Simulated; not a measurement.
**As_S in CaLa2S4 (I-42d): charge-transition levels and formation energies**

Wanted: the transition levels of a substitutional impurity in CaLa2S4 (I-42d), from a cell of 28 host atoms with 1 S taken out and 1 As put in.

Calculated with an electronic-structure code; place-levels on PBEsol runs: charge-transition levels and formation energies with image-charge correction and potential alignment at the atomic sites; PAW set soft_1.

### 1. Set-up

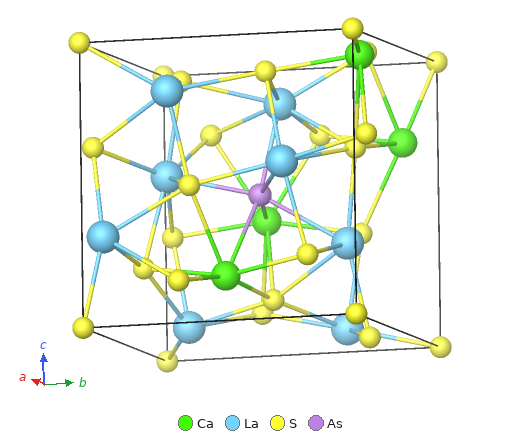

The starting structure, seen slightly off an axis (calcium green, lanthanum blue, sulfur yellow, arsenic purple). Bonds to atoms that aren't drawn are left out. Some periodic images of atoms are drawn too.

The cell holds 28 atoms: 4 Ca, 8 La, 15 S and 1 As. Cell: a = 8.547 Å, b = 8.547 Å, c = 8.593 Å, α = 90.0°, β = 90.0°, γ = 90.0°. It derives from CaLa2S4 (space group I-42d). Nearest the centre at fractional (0.823, 0.575, 0.551): As16 at 0.00 Å, Ca2 at 2.86 Å, La6 at 2.88 Å, La8 at 2.89 Å, La12 at 3.01 Å, Ca3 at 3.06 Å, La9 at 3.09 Å, S18 at 3.26 Å.

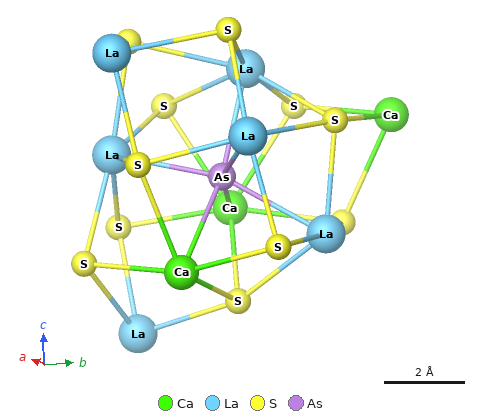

The atoms within 5 Å of the centre.

The host's dielectric constants go in as inputs: (7.84, 7.84, 7.91) for the electrons alone, (19.33, 19.33, 21.07) with the ions, computed on the host (DFPT, PBEsol).

The cell's shortest repeat is 8.5 Å.

### 2. Charge states

Levels follow from differences of total energies between charge states, each relaxed by itself.

Each atom starts 0.03 Å or so off its site in a random direction. Forces are taken on a 2×2×2 shifted mesh. The cell holds 1 electron more than the neutral one, with a uniform background that keeps it neutral on the whole.

The sampling was tested on the host first: at the k-points planned (1x1x1 Gamma-centred) its energy lies 0.127 eV an atom from the dense-mesh value, so the final energies take a denser sampling.

One of the inputs; charge, spin and start change from state to state.

Input file qm1.relax/input.yaml:

```yaml
crystal:
  lattice:
    - [8.54720124, 0.0, 0.0]
    - [0.0, 8.54720124, 0.0]
    - [0.0, 0.0, 8.59312352]
  atoms:
    - { symbol: Ca, position: [0.0, 0.0, 0.0] }
    - { symbol: Ca, position: [0.5, 0.5, 0.5] }
    - { symbol: Ca, position: [0.0, 0.5, 0.25] }
    - { symbol: Ca, position: [0.5, 0.0, 0.75] }
    - { symbol: La, position: [0.37057024, 0.75, 0.125] }
    - { symbol: La, position: [0.87057024, 0.25, 0.625] }
    - { symbol: La, position: [0.25, 0.12942976, 0.375] }
    - { symbol: La, position: [0.75, 0.62942976, 0.875] }
    - { symbol: La, position: [0.12942976, 0.75, 0.625] }
    - { symbol: La, position: [0.62942976, 0.25, 0.125] }
    - { symbol: La, position: [0.25, 0.37057024, 0.875] }
    - { symbol: La, position: [0.75, 0.87057024, 0.375] }
    - { symbol: S, position: [0.07463264, 0.82254869, 0.30055676] }
    - { symbol: S, position: [0.57463264, 0.32254869, 0.80055676] }
    - { symbol: S, position: [0.32254869, 0.07463264, 0.05055676] }
    - { symbol: S, position: [0.82254869, 0.57463264, 0.55055676] }
    - { symbol: S, position: [0.32254869, 0.42536736, 0.19944324] }
    - { symbol: S, position: [0.82254869, 0.92536736, 0.69944324] }
    - { symbol: S, position: [0.17745131, 0.42536736, 0.55055676] }
    - { symbol: S, position: [0.67745131, 0.92536736, 0.05055676] }
    - { symbol: S, position: [0.42536736, 0.82254869, 0.44944324] }
    - { symbol: S, position: [0.92536736, 0.32254869, 0.94944324] }
    - { symbol: S, position: [0.07463264, 0.67745131, 0.94944324] }
    - { symbol: S, position: [0.57463264, 0.17745131, 0.44944324] }
    - { symbol: S, position: [0.17745131, 0.07463264, 0.69944324] }
    - { symbol: S, position: [0.67745131, 0.57463264, 0.19944324] }
    - { symbol: S, position: [0.42536736, 0.67745131, 0.80055676] }
    - { symbol: S, position: [0.92536736, 0.17745131, 0.30055676] }
  supercell: [1, 1, 1]
  defects: [{ substitution: { at: 15, symbol: As } }]
total_charge: -1
basis:
  ecutwfc: 420
  xc_grid: 2
hamiltonian:
  xc: pbesol
  pseudopotentials: { kind: paw, paw: { folder: soft_1 }, xc_functional: pbe }
kpoints:
  mp_grid: { grid: [2, 2, 2], shift: [0.5, 0.5, 0.5] }
scf:
  occupations: { method: fixed }
  max_iter: 60
output:
  forces: true
  charged_corrections:
    epsilon: [7.84, 7.84, 7.91]
    static_epsilon: [19.33, 19.33, 21.07]
relax:
  f_tol: 0.02
  max_steps: 80
  random_displacement: { amplitude: 0.03, seed: 8718 }
checkpoint:
  write: "../qm1.relax.run"
  compress: false
  write_wavefunctions: true
  write_every: 100000
```

Command:

```bash
dft run input.yaml --threads 4 --pin off --max-ram 15073MiB --backend cpu --events-out ev --progress --plain --runs-dir out
```

The run of this state that the levels use, under PBEsol:

Input file qm1.point/input.yaml:

```yaml
crystal:
  checkpoint: "../qm1.relax.run"
  host: checkpoint
total_charge: -1
basis:
  ecutwfc: 420
  xc_grid: 2
hamiltonian:
  xc: pbesol
  pseudopotentials: { kind: paw, paw: { folder: soft_1 }, xc_functional: pbe }
kpoints:
  mp_grid: { grid: [2, 2, 2], shift: [0.5, 0.5, 0.5] }
scf:
  occupations: { method: fixed }
  max_iter: 60
output:
  forces: true
  eigenvalues: true
  charged_corrections:
    epsilon: [7.84, 7.84, 7.91]
    static_epsilon: [19.33, 19.33, 21.07]
    defect_position: [0.822549, 0.574633, 0.550557]
  eigenstates: { localisation: true }
  populations: true
  band_densities: [{ bands: [v1, v1] }, { bands: [c1, c1] }]
  write_density: true
  write_potential: true
  volumetric_format: npy
checkpoint:
  read: "../qm1.relax.run"
  write: "../qm1.point.run"
  compress: false
  write_wavefunctions: false
  write_every: 100000
```

Relaxations under PBEsol at a 2×2×2 shifted mesh; times on 4 threads of Intel Xeon 6975P-C (Granite Rapids), shared host:

```
charge  moment (μB)  occupations    outcome  steps  largest displacement against the far atoms (Å)  time
    −1            0        fixed  converged      4                                            0.06  23 s
     0            1        fixed  converged      6                                            0.16  64 s
```

Single points under PBEsol at a 2×2×2 shifted mesh; times on 4 threads of Intel Xeon 6975P-C (Granite Rapids), shared host:

```
charge  moment (μB)  occupations    outcome   time
    −1            0        fixed  converged  6.2 s
     0            1        fixed  converged   15 s
```

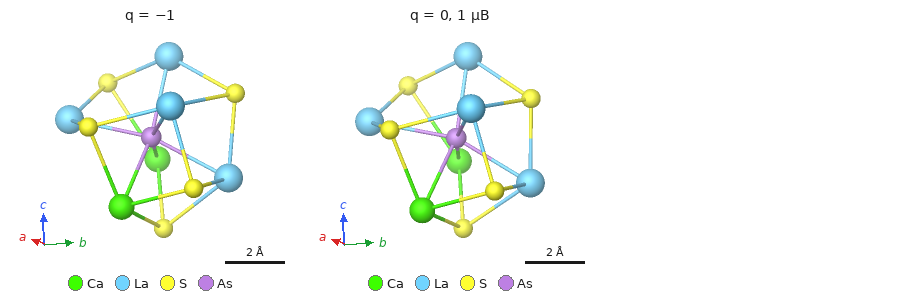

The structures near the centre after relaxation with PBEsol, by charge.

Distances (Å) from As16 to the nearest atoms after relaxation with PBEsol:

```
charge  moment (μB)       1.       2.       3.       4.       5.       6.
    −1            0  La 2.90  Ca 2.90  La 2.94  La 2.99  Ca 3.01  La 3.05
     0            1   S 2.95  La 2.95  Ca 2.96  La 2.97  La 3.04  La 3.06
```

### 3. Placing the levels, PBEsol, a 2×2×2 shifted mesh

A charged cell interacts with its images and the background, and its potential has another zero than the host's. place-levels removes the first by a point-charge model, screened by the static dielectric constant since the ions have relaxed around the charge, and the second by comparing potentials at atoms far from the defect.

The host is a run of the defect-free crystal in the same cutoffs, grids and k-points, so that basis and sampling errors cancel in part in the differences. Its band edges come from a run of the primitive cell that searches the zone for them. Chemical potentials are energies per atom of S (S12 rings, Pnnm, not the stable S8 form) and As (grey arsenic (A7)), run with the same functional and cutoff.

Input file levels.point.yaml:

```yaml
host:
  run: host.point.run
  levels_from: { run: edges.point.run }
states: [qm1.point.run, q0_M1.point.run]
geometry_from:
  qm1.point.run: qm1.relax.run
  q0_M1.point.run: q0_M1.relax.run
  host.point.run: host.relax.run
chemical_potentials:
  S:
    energy: -884.879195
    dataset: "<sha256 of the dataset>"
  As:
    energy: -4813.029612
    dataset: "<sha256 of the dataset>"
epsilon: [7.84, 7.84, 7.91]
static_epsilon: [19.33, 19.33, 21.07]
vertical:
  - { from: qm1.point.run, to: qm1.point_neutral.run }
```

Command:

```bash
dft place-levels levels.point.yaml -- --threads 4 --pin off --max-ram 15073MiB
```

Numbers of over 12 decimals in the logs are rounded to 6 here.

Log:

```text
[... repeated set-up lines and file paths are left out, and long positions are rounded to six places ...]
(0/-1) 0.719 eV above the valence edge, 1.206 eV under the conduction edge
formation energy of charge 0: +2.895 eV with the Fermi level at the valence edge
formation energy of charge -1: +3.614 eV with the Fermi level at the valence edge
vertical -1 to 0: no energy, since no alignment is typed
  the change from vertical[0].from (qm1.point.run) to vertical[0].to (qm1.point_neutral.run): by its potential at epsilon [7.84, 7.84, 7.91] it stands at 0.817 0.568 0.556, with an rms radius of about 2.4 Å (1.0 1.6 1.5 Å across the planes of the cell's [...]
  edges by pbesol of host.levels_from (edges.point.run), its mesh sampled to repeats of 37.08 Å (the valence edge +0.347 eV and the conduction edge -0.340 eV from those of the host's own run), gap 1.925 eV; the host is sampled to repeats of 24.18 Å
  the defect's cells are sampled to repeats of 24.18 Å, like sampling
  charge 0: +0.000 eV for its dipole among its images, +0.001 omitted
  charge -1: -74603.2890 eV with its correction of +0.010 eV, at epsilon [19.33, 19.33, 21.07], aligned at sites: +0.1103 eV, mean over 10 atomic sites at or beyond 4.27 Å from the defect at [0.8225, 0.5746, 0.5506], with +0.000000 for the charge's moments [...]
  of states[1] (q0_M1.point.run): its displacements don't fall off away from the defect: farther atoms stand 0.012 Å off the host's places. [...]
  of states[0] (qm1.point.run): it parts from the run at its places by a charge that spreads by about 1.6 Å along one vector (1.5 Å or more is wide), by its potential at epsilon [7.84, 7.84, 7.91], taken for that of held ions (one typed too small widens it), [...]
  of vertical[0].from (qm1.point.run): it parts from the run at its places by a charge that spreads by about 1.6 Å along one vector (1.5 Å or more is wide), by its potential at epsilon [7.84, 7.84, 7.91], taken for that of held ions (one typed too small [...]
```

It took 0.13 s on 4 threads of Intel Xeon 6975P-C (Granite Rapids), shared host.

Under PBEsol the gap is 1.93 eV, (0/−1) 0.72 eV.

Levels between the charges placed, in eV above the valence top:

```
        gap (eV)  (0/−1)
PBEsol      1.93    0.72
```

Corrections by state:

```
charge  moment (μB)  image terms and alignment (eV)  band filling (eV)                                  ε used  over the lowest of its charge, as the program ranks them, band filling apart (eV)
     0          1.0                           0.000                  -                                       -                                                                              0.000
    −1          0.0                           0.010                  -  principal values (19.33, 19.33, 21.07)                                                                              0.000
```

The charged structures listed were also run neutral, and place-levels reads from each pair, by the potential or the spins, how wide the charge is by which they differ; that can be the carrier of either run.

```
charge  rms radius (Å)  spread where it is widest against the cell (Å)  wide from (Å)  reading
    −1             2.4                                            1.60           1.48     wide
```

The neutral runs of these pairs need not share the spin of the lowest neutral state, and very wide values only mean spread over the cell.

From the program's caveats on the states, each cut to its opening words:

- charge 0 (1 μB): its displacements don't fall off away from the defect: farther atoms stand 0.012 Å off the host's places
- charge −1: it parts from the run at its places by a charge that spreads by about 1.6 Å along one vector (1.5 Å or more is wide), by its potential at epsilon [7.84, 7.84, [...]

Chemical potentials of the elements' reference phases, run alike. Formation energy by charge state (elemental references; gap 1.93 eV):

```
charge  at valence top (eV)  at conduction bottom (eV)  correction included (eV)
     0                 2.89                       2.89                      0.00
    −1                 3.61                       1.69                      0.01
```

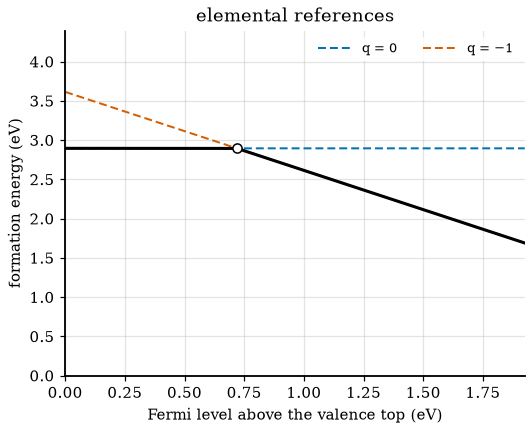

Formation energy against Fermi level; the thick line follows the lowest charge state and circles mark the transition levels.

The charge transition levels (eV, zero at the valence-band top of the host):

```
      conduction bottom  valence top
As_S               1.93         0.00
```

```
       level  energy (eV)
As_S  (0/−1)         0.72
```

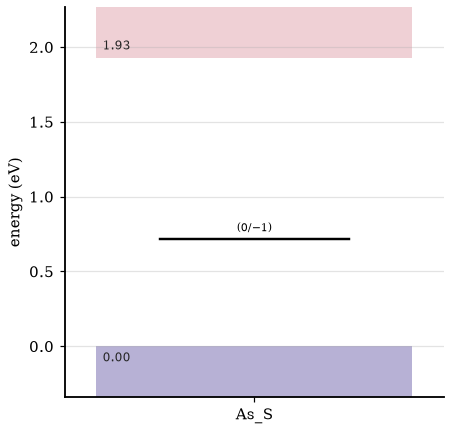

Charge transition levels. Shaded: valence and conduction bands.

### 4. place-levels, PBEsol, k-mesh 1x1x1 Gamma

The energy is taken again at the zone centre alone, on the same structure.

Input file qm1.s0/input.yaml:

```yaml
crystal:
  checkpoint: "../qm1.relax.run"
  host: checkpoint
total_charge: -1
basis:
  ecutwfc: 420
  xc_grid: 2
hamiltonian:
  xc: pbesol
  pseudopotentials: { kind: paw, paw: { folder: soft_1 }, xc_functional: pbe }
kpoints:
  mp_grid: { grid: [1, 1, 1] }
scf:
  occupations: { method: fermi_dirac, width: 0.01 }
  max_iter: 60
output:
  forces: true
  eigenvalues: true
  charged_corrections:
    epsilon: [7.84, 7.84, 7.91]
    static_epsilon: [19.33, 19.33, 21.07]
    defect_position: [0.822549, 0.574633, 0.550557]
checkpoint:
  read: "../qm1.relax.run"
  write: "../qm1.s0.run"
  compress: false
  write_wavefunctions: false
  write_every: 100000
```

Elapsed: 1.9 s, on 4 threads; peak memory 0.73 GiB.

Input file levels.s0.yaml:

```yaml
host:
  run: host.s0.run
  levels_from: { run: edges.s0.run }
states: [qm1.s0.run, q0_M1.s0.run]
geometry_from:
  qm1.s0.run: qm1.relax.run
  q0_M1.s0.run: q0_M1.relax.run
  host.s0.run: host.relax.run
chemical_potentials:
  S:
    energy: -884.879195
    dataset: "<sha256 of the dataset>"
  As:
    energy: -4813.029612
    dataset: "<sha256 of the dataset>"
```

Command:

```bash
dft place-levels levels.s0.yaml -- --threads 4 --pin off --max-ram 15073MiB
```

Log:

```text
(0/-1) 1.146 eV above the valence edge, 0.779 eV under the conduction edge
formation energy of charge 0: +2.551 eV with the Fermi level at the valence edge
formation energy of charge -1: +3.698 eV with the Fermi level at the valence edge
  edges by pbesol of host.levels_from (edges.s0.run), its mesh sampled to repeats of 37.08 Å (the valence edge -0.048 eV and the conduction edge -0.005 eV from those of the host's own run), gap 1.925 eV; the host is sampled to repeats of 8.55 Å
[... the lines on each state left out ...]
```

Elapsed: 0.1 s, on 4 threads.

Under PBEsol the gap is 1.93 eV, (0/−1) 1.15 eV; the stage before (PBEsol, at other k-points) gave a gap of 1.93 eV and levels within 0.43 eV of these.

### 5. Placing the levels, PBEsol, k-mesh 1x1x1 quarter point

The energy is taken again at one point at (¼, ¼, ¼), on the same structure.

qm1.s1/input.yaml, as its differences from qm1.s0/input.yaml of step 4:

```diff
@@ -11,3 +11,3 @@
 kpoints:
-  mp_grid: { grid: [1, 1, 1] }
+  mp_grid: { grid: [1, 1, 1], shift: [0.25, 0.25, 0.25] }
 scf:
@@ -24,3 +24,3 @@
   read: "../qm1.relax.run"
-  write: "../qm1.s0.run"
+  write: "../qm1.s1.run"
   compress: false
```

It took 3.2 s on 4 threads; peak memory 0.93 GiB; 11 s of CPU time.

Input file levels.s1.yaml:

```yaml
host:
  run: host.s1.run
  levels_from: { run: edges.s1.run }
states: [qm1.s1.run, q0_M1.s1.run]
geometry_from:
  qm1.s1.run: qm1.relax.run
  q0_M1.s1.run: q0_M1.relax.run
  host.s1.run: host.relax.run
chemical_potentials:
  S:
    energy: -884.879195
    dataset: "<sha256 of the dataset>"
  As:
    energy: -4813.029612
    dataset: "<sha256 of the dataset>"
```

Command:

```bash
dft place-levels levels.s1.yaml -- --threads 4 --pin off --max-ram 15073MiB
```

Log:

```text
(0/-1) 0.717 eV above the valence edge, 1.208 eV under the conduction edge
formation energy of charge 0: +2.910 eV with the Fermi level at the valence edge
formation energy of charge -1: +3.628 eV with the Fermi level at the valence edge
[...]
[... the lines on each state left out ...]
```

Elapsed: 0.09 s, on 4 threads.

Under PBEsol the gap is 1.93 eV, (0/−1) 0.72 eV; the stage before (PBEsol, at other k-points) gave a gap of 1.93 eV and levels within 0.43 eV of these.

### 6. place-levels, PBEsol, k-mesh 1x1x1 zone corner

The energy is taken again at a 1×1×1 shifted mesh, on the same structure.

qm1.s2/input.yaml, as its differences from qm1.s1/input.yaml of step 5:

```diff
@@ -11,3 +11,3 @@
 kpoints:
-  mp_grid: { grid: [1, 1, 1], shift: [0.25, 0.25, 0.25] }
+  mp_grid: { grid: [1, 1, 1], shift: [0.5, 0.5, 0.5] }
 scf:
@@ -24,3 +24,3 @@
   read: "../qm1.relax.run"
-  write: "../qm1.s1.run"
+  write: "../qm1.s2.run"
   compress: false
```

Elapsed: 2 s, on 4 threads; peak memory 0.93 GiB.

Input file levels.s2.yaml:

```yaml
host:
  run: host.s2.run
  levels_from: { run: edges.s2.run }
states: [qm1.s2.run, q0_M1.s2.run]
geometry_from:
  qm1.s2.run: qm1.relax.run
  q0_M1.s2.run: q0_M1.relax.run
  host.s2.run: host.relax.run
chemical_potentials:
  S:
    energy: -884.879195
    dataset: "<sha256 of the dataset>"
  As:
    energy: -4813.029612
    dataset: "<sha256 of the dataset>"
```

Command:

```bash
dft place-levels levels.s2.yaml -- --threads 4 --pin off --max-ram 15073MiB
```

Log:

```text
(0/-1) 0.399 eV above the valence edge, 1.526 eV under the conduction edge
formation energy of charge 0: +3.193 eV with the Fermi level at the valence edge
formation energy of charge -1: +3.592 eV with the Fermi level at the valence edge
[...]
[... the lines on each state left out ...]
```

Run time: 0.09 s. Hardware: 4 threads.

Under PBEsol the gap is 1.93 eV, (0/−1) 0.40 eV; the stage before (PBEsol, at other k-points) gave a gap of 1.93 eV and levels within 0.32 eV of these.

[end of part 1 of 2]

[Logs are printed without paths, hosts, clocks, repeated set-up lines and the standing remarks that a program may print on its own settings, such as how far it seeks lower states.]

[Hosts, paths, dates, database ids (printed as entryN), source tags and the programs' standing remarks are cut or masked in the printed files.]

[Where a table of states has a column of steps, it counts the stored structures, which are thinned; the runs took as many ionic steps or more.]

[A defect's name tells the site on which it was built; relaxed atoms can leave that site.]

[For some hosts the program warned that the k-mesh of the response run may be too coarse for force constants and the static dielectric constant; such warnings are not shown here.]
